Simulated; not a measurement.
# The (100) face of wurtzite AlN (20-atom slab): surface electronic structure, part 3 of 3

Wanted: the bands by layer, the work function or ionisation potential, and valence spectra of the (100) face of wurtzite AlN (20-atom slab).

DFT, PBEsol, plane-wave PAW, scalar-relativistic; PAW set soft_1.

So far, gap on the k-mesh (eV): step 2 (relaxing the atoms) 2.74.

### Step 3. Layer-resolved bands, DOS and potential (continued)

The intensity has structure finer than the step of the table below, so its rows give means over 1 eV, whole bins alone (the curve runs from -17.2 to 1.47 eV). Peaks (eV: height): Al K-beta -13.3: 89.8, -5.1: 83.8, -2.1: 100.0; Al K-beta, E along x -13.3: 97.0, -5.2: 79.2, -2.3: 112; Al K-beta, E along y -13.1: 96.8, -5.0: 88.8, -1.4: 99.7; Al K-beta, E along z -13.4: 76.6, -5.1: 84.5, -2.4: 110, -0.1: 68.5; Al L2,3 -13.9: 38.9, -5.1: 100.0.

Shapes are the site's partial DOS without matrix elements, which overweights lines from ligand s bands. Intensity against emission energy less the core level's binding energy, zero at the valence-band maximum; means over each step; 7 of 9 lines; values in % of the unpolarised maximum:

```csv
emission energy less the core level's binding energy (eV),Al K-beta,"Al K-beta, E along x","Al K-beta, E along y","Al K-beta, E along z","Al L2,3",N K,"N K, E along x"
-16,16.5,17.6,17.2,14.8,10.3,0.170,0.168
-15,40.9,44.0,42.0,36.7,28.5,0.299,0.288
-14,75.9,83.1,77.6,67.1,38.1,0.465,0.439
-13,85.1,93.2,92.8,69.3,29.8,0.534,0.445
-12,52.4,62.4,57.7,37.1,15.8,0.522,0.420
-11,19.7,23.7,21.3,14.2,5.07,0.414,0.404
-10,9.71,11.1,10.4,7.67,2.67,0.497,0.517
-9,7.05,7.68,7.46,6.01,2.19,0.720,0.764
-8,7.35,7.62,7.74,6.70,2.69,1.24,1.33
-7,13.1,12.9,14.1,12.3,6.23,3.12,3.38
-6,46.8,45.9,48.6,45.9,45.4,18.0,20.3
-5,80.1,75.4,84.9,79.9,91.3,38.7,39.5
-4,72.8,68.1,76.6,73.8,56.8,35.6,37.8
-3,88.2,92.7,74.4,97.7,42.0,48.4,54.1
-2,99.3,107,87.9,103,30.5,73.2,78.2
-1,71.1,66.8,73.3,73.2,14.2,77.8,75.5
0,30.7,21.5,21.2,49.3,3.73,32.1,18.8
```

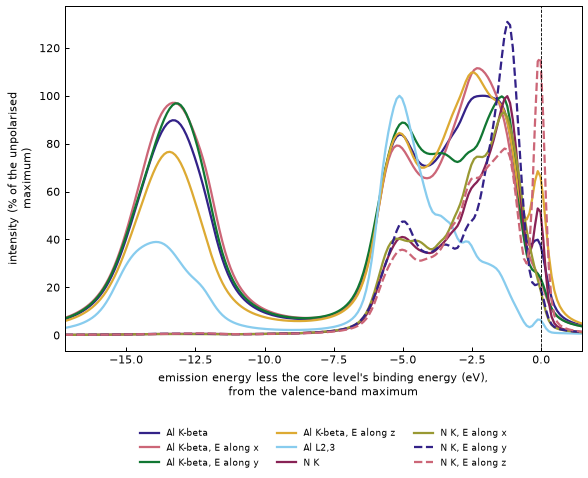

Intensity, plotted against emission energy less the core level's binding energy.

Window up to 7.3 eV. Shell moments, by row:

```csv
element,shell,occupied states an atom,centre of occupied part (eV),rms width of occupied part (eV),centre up to the window's top (eV),rms width up to the window's top (eV)
Al,3s,0.5642,-7.369,4.716,-4.061,6.917
Al,3p,1.361,-7.191,5.19,-1.426,7.467
N,2s,1.399,-12.3,3.056,-9.056,7.496
N,2p,4.606,-2.607,1.802,-2.078,2.685
```

Recipe: projected DOS times atomic cross section and asymmetry factor (unpolarised light, 90° from the beam), occupied states only, Fermi edge at 300 K, a Lorentzian width of 0.2 eV growing by 0.08 eV per eV of binding energy, and a resolution of 0.35 eV. Each atom is damped by exp[−depth/(λ cos θ)], θ = 75° from the normal, λ from the universal curve. Curves are cut 10 eV under the photon energy, above any shell that the free atom's threshold puts out of reach, or at the lower edge of the window: 11.2 eV at 21.2 eV, 17.3 eV at 100 eV, 17.3 eV at 150 eV, 17.3 eV at 1486.7 eV and 17.3 eV at 9251.7 eV. Matrix elements of the solid and inelastic losses aren't modelled, nor non-dipole terms, which matter above 3 keV.

How the area divides among the shells (%):

```csv
shell,21.2 eV,100 eV,150 eV,1486.7 eV,9251.7 eV
Al 3s,0.5,2.7,3.7,17.3,30.1
Al 3p,0.3,4.4,5.3,3.9,1.1
N 2s,0.0,29.2,38.8,70.6,67.7
N 2p,99.2,63.8,52.2,8.3,1.2
```

Cross sections used, in Mb an electron:

```csv
shell,21.2 eV,100 eV,150 eV,1486.7 eV,9251.7 eV
Al 3s,0.15,0.053,0.028,3.5e-4,2.9e-6
Al 3p,0.070,0.040,0.018,4.0e-5,5.9e-8
N 2s,-,0.23,0.12,5.8e-4,2.6e-6
N 2p,3.1,0.17,0.053,2.8e-5,2.1e-8
```

Regions along c: top from 16.4 to 22.1 Å, middle from 10.6 to 14.1 Å.

States with weight above 0.08 nearest the zero at X of the zone, within the window kept, -6.3 to 7.0 eV (levels that the program groups as degenerate share a row):

```csv
E (eV),"weight, total","weight, top","weight, middle"
-3.90,2.00,0.10,0.96
-3.83,2.00,0.66,0.12
-3.27,2.00,0.39,0.50
-2.75,2.00,0.27,0.69
-2.23,2.00,0.45,0.54
-2.09,2.00,0.55,0.11
-1.90,2.00,0.29,0.56
-1.75,2.00,0.21,0.79
-1.15,2.00,0.32,0.37
-0.18,2.00,0.91,0.04
```

States with weight above 0.08 nearest the zero at Y of the zone, within the window kept, -6.3 to 7.0 eV (levels that the program groups as degenerate share a row):

```csv
E (eV),"weight, total","weight, top","weight, middle"
-2.20,2.00,0.81,0.04
-2.02,2.00,0.41,0.13
-1.86,2.00,0.07,1.26
-1.70,2.00,0.12,0.93
-1.61,2.00,0.37,0.33
-1.38,2.00,0.10,0.31
-1.32,2.00,0.51,0.50
-1.04,2.00,0.15,0.84
-0.48,2.00,0.81,0.04
-0.18,2.00,0.70,0.11
```

States with weight above 0.08 nearest the zero at S of the zone, within the window kept, -6.3 to 7.0 eV (levels that the program groups as degenerate share a row):

```csv
E (eV),"weight, total","weight, top","weight, middle"
-3.10,2.00,0.44,0.58
-2.88,2.00,0.13,0.76
-2.38,2.00,0.32,0.65
-1.97,2.00,0.26,0.47
-1.68,2.00,0.20,0.34
-1.62,2.00,0.72,0.35
-1.40,2.00,0.14,1.06
-1.31,2.00,0.12,0.30
-1.13,2.00,0.82,0.13
0.00,2.00,0.89,0.02
```

The largest force component on a free atom is 0.002 eV/Å, so the atoms are at rest for these settings too.

### Step 4. Results

- ionisation potential: 5.71 eV
- electron affinity (Kohn–Sham): 2.96 eV

In words: The valence top of the (100) face of wurtzite AlN (20-atom slab) lies 5.71 eV below the vacuum and the lowest empty level 2.96 eV. Only the strongest levels a point were stored, too few to count surface states. At 21.2 eV the valence spectrum has its highest listed peaks within 10.8 eV at 0.1 eV (N 2p), 1.2 eV (N 2p) and 4.9 eV (N 2p). At 1486.7 eV the valence spectrum has its highest listed peak within 13 eV at 5.0 eV (Al 3s), and the deeper N 2s line at 13.0 eV is higher still. The shell named is the one with most of the intensity, cross sections included, not always the one with most states there. In the main run, from 1486.7 eV towards hard X-rays the Al 3s share grows by 13 points, as its cross section falls more slowly with photon energy than those of the shells it gains on. The slab's own atoms span 11.6 Å, so bulk bands appear as a few quantum-well levels, and states of the two faces can mix. The affinity uses the Kohn–Sham gap, which is too small, so the true affinity is lower and the true ionisation potential usually higher.

What the underlying runs cost (PBEsol, AlN, 20 atoms, cutoff 420 eV), all on 4 threads of AMD EPYC 7571, shared host:

| run | k-mesh | wall time |
| --- | --- | --- |
| relaxation of atoms | 8×4×1 | 1.8 min |
| SCF, states at listed k-points and DOS | 8×6×1 | 2 min |

[Logs are printed without paths, hosts, clocks, repeated set-up lines and the standing remarks that a program may print on its own settings, such as how far it seeks lower states.]

[Hosts, paths, dates, database ids (printed as entryN), source tags and the programs' standing remarks are cut or masked in the printed files.]

[Maps of the electrostatic potential energy from the program leave out the sawtooth potential of an applied field or a dipole correction, so their vacuum need not be flat; work functions include it.]
